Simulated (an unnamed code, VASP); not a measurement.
# CaCo2As2 in two plane-wave programs, part 2 of 2

One calculation is typed for both programs; each brings its own data sets and cutoff. How far apart do they land?

VASP 6.6.1 and the unnamed code.

So far. Step 2 (unnamed code: single point, LDA): The run ends at a pressure of -6.95 GPa, with forces up to 0.19 eV/Å.

### 3. VASP: single point, LDA

Level of this step: LDA, spin-polarised from an antiferromagnetic start; plane waves and PAW (Ca_sv, Co, As) (VASP).

The same cell, functional (in two slightly different forms), mesh and smearing now go to VASP, with its own data sets and cutoff.

Lines of VASP's logs that name or quote its potential files are left out.

The input, INCAR:

```
SYSTEM = CaCo2As2
PREC = Accurate
ENCUT = 400
EDIFF = 1E-06
NELM = 100
ISMEAR = -1
SIGMA = 0.05
LREAL = .FALSE.
ALGO = Normal
GGA = CA
NBANDS = 53
ISPIN = 2
MAGMOM = 0 0 2 -2 2 -2 0 0 0 0
LASPH = .TRUE.
LMAXMIX = 4
LORBIT = 11
LWAVE = .FALSE.
LCHARG = .FALSE.
KPAR = 8
ISIF = 2
```

The input, POSCAR:

```
CaCo2As2
1.0
   -4.0087228188      4.0087228188     10.0940168002
    2.0043614094     -2.0043614094      5.0470084001
    2.0043614094      2.0043614094     -5.0470084001
Ca Co As
2 4 4
Direct
    0.0000000000      0.0000000000      0.0000000000
    0.5000000000      0.0000000000      0.0000000000
    0.3750000000      0.2500000000      0.5000000000
    0.8750000000      0.2500000000      0.5000000000
    0.1250000000      0.7500000000      0.5000000000
    0.6250000000      0.7500000000      0.5000000000
    0.1817419200      0.3634838400      0.0000000000
    0.6817419200      0.3634838400      0.0000000000
    0.3182580800      0.6365161600      0.0000000000
    0.8182580800      0.6365161600      0.0000000000
```

The input, KPOINTS:

```
Automatic mesh
0
Gamma
8 8 8
0 0 0
```

Potentials, in the order of the species: Ca_sv, Co and As (PBE family, release 64).

On the command line:

```
> mpirun -np 8 vasp_std
```

Numbers of over 12 decimals in the logs are rounded to 6 here.

The log of the run:

```text
[banner, memory and clock lines left out]
running    8 mpi-ranks, on    1 nodes
 distrk:  each k-point on    1 cores,    8 groups
 distr:  one band on    1 cores,    1 groups

 POSCAR found type information on POSCAR CaCoAs
 POSCAR found :  3 types and      10 ions
|                                                                             |
|           W    W    AA    RRRRR   N    N  II  N    N   GGGG   !!!           |
|           W    W   A  A   R    R  NN   N  II  NN   N  G    G  !!!           |
|           W    W  A    A  R    R  N N  N  II  N N  N  G       !!!           |
|           W WW W  AAAAAA  RRRRR   N  N N  II  N  N N  G  GGG   !            |
|           WW  WW  A    A  R   R   N   NN  II  N   NN  G    G                |
|           W    W  A    A  R    R  N    N  II  N    N   GGGG   !!!           |
|                                                                             |
|     For optimal performance we recommend to set                             |
|       NCORE = 2 up to number-of-cores-per-socket                            |
|     NCORE specifies how many cores store one orbital (NPAR=cpu/NCORE).      |
|     This setting can greatly improve the performance of VASP for DFT.       |
|     The default, NCORE=1 might be grossly inefficient on modern             |
|     multi-core architectures or massively parallel machines. Do your        |
|     Unfortunately you need to use the default for GW and RPA                |
|     calculations (for HF NCORE is supported but not extensively tested      |
|     yet).                                                                   |
|                                                                             |

|                                                                             |
|               ----> ADVICE to this user running VASP <----                  |
|                                                                             |
|     You enforced a specific xc type in the INCAR file but a different       |
|     [... a line on the potential file left out ...]
|     I HOPE YOU KNOW WHAT YOU ARE DOING!                                     |
|                                                                             |

 LDA part: xc-table for (Slater(with rela. corr.)+CA(PZ))
 , standard interpolation
 POSCAR, INCAR and KPOINTS ok, starting setup
 FFT: planning ... GRIDC
 FFT: planning ... GRID_SOFT
 FFT: planning ... GRID
 WAVECAR not read
 entering main loop
       N       E                     dE             d eps       ncg     rms          rms(c)
DAV:   1     0.590080466886E+03    0.59008E+03   -0.27618E+04 31800   0.125E+03
DAV:   2    -0.153993766013E+02   -0.60548E+03   -0.58136E+03 31920   0.352E+02
DAV:   3    -0.671742130439E+02   -0.51775E+02   -0.49027E+02 41392   0.115E+02
DAV:   4    -0.706707919517E+02   -0.34966E+01   -0.34429E+01 53390   0.246E+01
DAV:   5    -0.708428258331E+02   -0.17203E+00   -0.17159E+00 53022   0.450E+00    0.268E+01
DAV:   6    -0.915801727612E+02   -0.20737E+02   -0.18732E+02 42621   0.122E+02    0.458E+01
DAV:   7    -0.651135834741E+02    0.26467E+02   -0.65437E+01 39373   0.907E+01    0.787E+00
DAV:   8    -0.658194804869E+02   -0.70590E+00   -0.16935E+01 48032   0.194E+01    0.552E+00
DAV:   9    -0.656331669820E+02    0.18631E+00   -0.16700E+00 52678   0.980E+00    0.144E+00
DAV:  10    -0.656450720667E+02   -0.11905E-01   -0.12660E-01 45267   0.181E+00    0.814E-01
DAV:  11    -0.656471014106E+02   -0.20293E-02   -0.16441E-02 54475   0.723E-01    0.469E-01
DAV:  12    -0.656503554954E+02   -0.32541E-02   -0.16707E-02 51312   0.106E+00    0.260E-01
DAV:  13    -0.656517699586E+02   -0.14145E-02   -0.96831E-03 51675   0.644E-01    0.154E-01
DAV:  14    -0.656524689493E+02   -0.69899E-03   -0.66549E-03 47928   0.547E-01    0.125E-01
DAV:  15    -0.656528891828E+02   -0.42023E-03   -0.74285E-03 47659   0.588E-01    0.856E-02
DAV:  16    -0.656529783440E+02   -0.89161E-04   -0.15262E-03 50728   0.240E-01    0.463E-02
DAV:  17    -0.656530157996E+02   -0.37456E-04   -0.12299E-03 50480   0.225E-01    0.213E-02
DAV:  18    -0.656530192756E+02   -0.34760E-05   -0.54471E-05 35472   0.429E-02    0.103E-02
DAV:  19    -0.656530208192E+02   -0.15436E-05   -0.51036E-05 42144   0.472E-02    0.335E-03
DAV:  20    -0.656530210428E+02   -0.22358E-06   -0.62694E-06 31080   0.144E-02
   1 F= -.65653021E+02 E0= -.65601143E+02  d E =-.103756E+00  mag=     0.0000
```

Parts of OUTCAR (step 3):

```text
ion  position               nearest neighbor table
   1  0.000  0.000  0.000-
   2  0.500  0.000  0.000-
   3  0.375  0.250  0.500-   8 2.31   9 2.31   7 2.31   9 2.31   6 2.83   6 2.83   5 2.83   5 2.83

  LATTYP: Found a base centered monoclinic cell.
 ALAT       =    10.8608947053
 B/A-ratio  =     0.3690969232
 C/A-ratio  =     0.7381938464
 COS(beta)  =    -0.3690969232

 Subroutine GETGRP returns: Found  4 space group operations
 (whereof  4 operations were pure point group operations)

The static configuration has the point symmetry C_2h.

 Found    150 irreducible k-points:

   k-points           NKPTS =    150   k-points in BZ     NKDIM =    150   number of bands    NBANDS=     53

   dimension x,y,z NGX =    80 NGY =   40 NGZ =   40
   dimension x,y,z NGXF=   160 NGYF=   80 NGZF=   80

   ENCUT  =  400.0 eV  29.40 Ry    5.42 a.u.  18.88  9.44  9.44*2*pi/ulx,y,z

   NELECT =      76.0000    total number of electrons

 k-points in reciprocal lattice and weights: Automatic mesh
   0.00000000  0.00000000  0.00000000       0.002
   0.12500000  0.00000000 -0.00000000       0.004
   0.25000000  0.00000000 -0.00000000       0.004
   0.37500000  0.00000000 -0.00000000       0.004
   0.50000000  0.00000000 -0.00000000       0.002
   0.00000000  0.12500000 -0.00000000       0.008
   0.12500000  0.12500000 -0.00000000       0.008
   0.25000000  0.12500000 -0.00000000       0.008
   0.37500000  0.12500000 -0.00000000       0.008
[...]
0.37500000  0.50000000  0.50000000       0.004
   0.50000000  0.50000000  0.50000000       0.002

 average (electrostatic) potential at core
       1 -42.2607       2 -42.2607       3 -80.7722       4 -80.7722       5 -80.7722
       6 -80.7722       7 -47.5583       8 -47.5583       9 -47.5583      10 -47.5583

 E-fermi :   6.9701

 spin component 1
 k-point     1 :       0.0000    0.0000    0.0000
  band No.  band energies     occupation
    ...
     33       6.0144      1.00000
     34       6.0254      1.00000
     35       6.1322      1.00000
     36       6.1339      1.00000
     37       6.6600      0.99798
     38       7.2452      0.00406
     39       7.5734      0.00001
     40       7.9225      0.00000
     41       8.1631      0.00000
     42       8.4837      0.00000
    ...

 k-point     2 :       0.1250    0.0000   -0.0000
  band No.  band energies     occupation
    ...
     33       6.0044      1.00000
     34       6.0164      1.00000
     35       6.0995      1.00000
     36       6.1086      1.00000
     37       6.7047      0.99507
     38       7.2521      0.00354
     39       7.4596      0.00006
     40       7.5841      0.00000
     41       8.4314      0.00000
     42       8.4704      0.00000
    ...

 k-point     3 :       0.2500    0.0000   -0.0000
  band No.  band energies     occupation
    ...
     33       5.9419      1.00000
     34       6.0141      1.00000
     35       6.0192      1.00000
     36       6.0589      1.00000
     37       6.8187      0.95379
     38       7.2482      0.00382
     39       7.2608      0.00298
     40       7.2648      0.00275
     41       8.2619      0.00000
     42       8.3021      0.00000
    ...

 k-point     4 :       0.3750    0.0000   -0.0000
  band No.  band energies     occupation
    ...
     32       5.8030      1.00000
     33       5.8429      1.00000
     34       5.9002      1.00000
     35       6.0164      1.00000
     36       6.0196      1.00000
     37       6.9711      0.49484
     38       7.0724      0.11443
     39       7.0820      0.09644
     40       7.2320      0.00528
     41       8.1001      0.00000
    ...

 k-point     5 :       0.5000    0.0000   -0.0000
  band No.  band energies     occupation
    ...
     32       5.7672      1.00000
     33       5.7772      1.00000
     34       5.7773      1.00000
     35       6.0097      1.00000
     36       6.0098      1.00000
     37       7.0150      0.28956
     38       7.0150      0.28952
     39       7.1264      0.04206
     40       7.1266      0.04185
     41       8.0720      0.00000
    ...

 k-point     6 :       0.0000    0.1250   -0.0000
  band No.  band energies     occupation
    ...
     34       6.0126      1.00000
     35       6.0576      1.00000
     36       6.0605      1.00000
     37       6.8185      0.95397
     38       6.9424      0.63509
     39       7.2489      0.00378
     40       7.5477      0.00001
     41       7.8305      0.00000
     42       8.3007      0.00000
     43       8.3534      0.00000
    ...

  Total       -7.2327634     -7.2926045     -4.6340887      0.0000000     -0.0047157      0.0000000
  in kB      -71.4395587    -72.0306223    -45.7718902      0.0000000     -0.0465781      0.0000000
  external PRESSURE =     -63.0806904 kB  Pullay stress =       0.0000000 kB

  energy-cutoff  :      400.00
  volume of cell :      162.21
      direct lattice vectors                 reciprocal lattice vectors
    -4.008722819  4.008722819 10.094016800     0.000000000  0.124728005  0.049534294
     2.004361409 -2.004361409  5.047008400     0.249456010  0.000000000  0.099068589
     2.004361409  2.004361409 -5.047008400     0.249456010  0.249456010  0.000000000

 POSITION                                       TOTAL-FORCE (eV/Angst)
 -----------------------------------------------------------------------------------
      0.00000      0.00000      0.00000         0.000000      0.000000     -0.000000
     -2.00436      2.00436      5.04701         0.000000      0.000000     -0.000000
     -0.00000      2.00436      2.52350        -0.000000     -0.000499      0.007097
     -2.00436      4.00872      7.57051        -0.000000     -0.000499      0.007097
      2.00436     -0.00000      2.52350         0.000000      0.000499     -0.007097
      0.00000      2.00436      7.57051         0.000000      0.000499     -0.007097
      0.00000      0.00000      3.66901        -0.000000      0.000099     -0.120443
     -2.00436      2.00436      8.71602        -0.000000      0.000099     -0.120443
      0.00000      0.00000      6.42500         0.000000     -0.000099      0.120443
     -2.00436      2.00436     11.47201         0.000000     -0.000099      0.120443
 -----------------------------------------------------------------------------------
    total drift:                                0.000000     -0.000000      0.000000

  FREE ENERGIE OF THE ION-ELECTRON SYSTEM (eV)
  ---------------------------------------------------
  free  energy   TOTEN  =       -65.6530210428 eV

  energy  without entropy=      -65.5492645459  energy(sigma->0) =      -65.60114279

 total charge
# of ion       s       p       d       tot
------------------------------------------
    1        2.031   5.841   0.294   8.166
    2        2.031   5.841   0.294   8.166
    3        0.412   0.485   7.529   8.426
    4        0.412   0.485   7.529   8.426
    5        0.412   0.485   7.529   8.426
    6        0.412   0.485   7.529   8.426
    7        1.215   1.551   0.098   2.864
    8        1.215   1.551   0.098   2.864
    9        1.215   1.551   0.098   2.864
   10        1.215   1.551   0.098   2.864
--------------------------------------------------
tot         10.572  19.823  31.098  61.492

 magnetization (x)
# of ion       s       p       d       tot
------------------------------------------
    1        0.000   0.000   0.000   0.000
    2        0.000   0.000   0.000   0.000
    3       -0.000  -0.000   0.000   0.000
    4        0.000   0.000  -0.000  -0.000
    5       -0.000  -0.000   0.000   0.000
    6        0.000   0.000  -0.000  -0.000
    7        0.000   0.000  -0.000   0.000
    8       -0.000  -0.000   0.000  -0.000
    9        0.000   0.000  -0.000   0.000
   10       -0.000  -0.000   0.000  -0.000
--------------------------------------------------
tot          0.000   0.000   0.000   0.000

[... 1 further part left out ...]
```

The run ends at a pressure of -6.31 GPa, with forces up to 0.12 eV/Å.

### 4. Comparison

Known differences besides the PAW data sets themselves: the two LDA forms differ slightly; the data sets hold 148 valence electrons in the unnamed code (default PAW (the set named soft_2) files) and 76 in VASP; the cutoff is 420 eV in the unnamed code and 400 eV in VASP; the unnamed code makes its cores anew for this functional, VASP keeps those of its PBE data sets. Total energies have different zeros and are not compared.

Compared:

```
      quantity  unnamed  VASP  difference
pressure (GPa)   -6.95  -6.31       -0.65
```

Forces (eV/Å; atoms numbered as in POSCAR):

```
atom       unnamed x, y, z          VASP x, y, z
 Ca1   0.000, 0.000, 0.000   0.000, 0.000, 0.000
 Ca2   0.000, 0.000, 0.000   0.000, 0.000, 0.000
 Co3   0.000, 0.000, 0.007   0.000, 0.000, 0.007
 Co4   0.000, 0.000, 0.007   0.000, 0.000, 0.007
 Co5  0.000, 0.000, -0.007  0.000, 0.000, -0.007
 Co6  0.000, 0.000, -0.007  0.000, 0.000, -0.007
 As7  0.000, 0.000, -0.185  0.000, 0.000, -0.120
 As8  0.000, 0.000, -0.185  0.000, 0.000, -0.120
 As9   0.000, 0.000, 0.185   0.000, 0.000, 0.120
As10   0.000, 0.000, 0.185   0.000, 0.000, 0.120
```

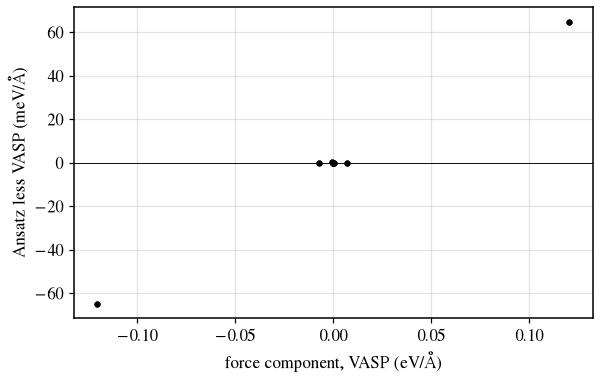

Difference of the force components against their size.

The forces differ by 24 meV/Å r.m.s., which is 53.7 % of the r.m.s. force of 0.04 eV/Å (both taken over all components). The unnamed code's pressure holds a Pulay correction of 0.08 GPa; VASP's holds none.

### 5. Further runs

The difference is large enough to ask for its cause, so further runs change the set-up of one program at a time, as the table lists.

```
                                                           run  r.m.s. force difference (meV/Å)
                                                      as above                               24
cores kept as stored, as VASP does, whose cores stay as stored                               21
                     unnamed's larger PAW set (cutoff 1000 eV)                               25
                   norm-conserving potentials (cutoff 1306 eV)                               25
```

Wall times of the further runs, in the table's order: the unnamed code 5.6 min, the unnamed code 14 min and the unnamed code 8.6 min, on 4 threads of Arm Neoverse V2, shared host.

### 6. Summary of results

```yaml
r_m_s_force_difference_single_point_lda: 24 meV/Å
difference_in_pressure_single_point_lda: -0.65 GPa
```

**Reading.** The r.m.s. force difference is 24 meV/Å (single point, LDA), beyond the 12 meV/Å picked in this series as the mark of a large difference. For single point, LDA: no further run halves the r.m.s. force difference; only the unnamed code's side was varied, and the unnamed code's runs with other potentials lie closer to each other than to VASP, which for this quantity points to VASP's side; this was not tested here. 1 further run on this material is not shown. How closely two codes agree says nothing of how well the functional describes the real material.

[Lines on the potential files, build, host, timing and source positions are cut from VASP's logs without a mark.]

[Logs are printed without paths, hosts, clocks, repeated set-up lines and the standing remarks that a program may print on its own settings, such as how far it seeks lower states.]

[Hosts, paths, dates, database ids (printed as entryN), source tags and the programs' standing remarks are cut or masked in the printed files.]
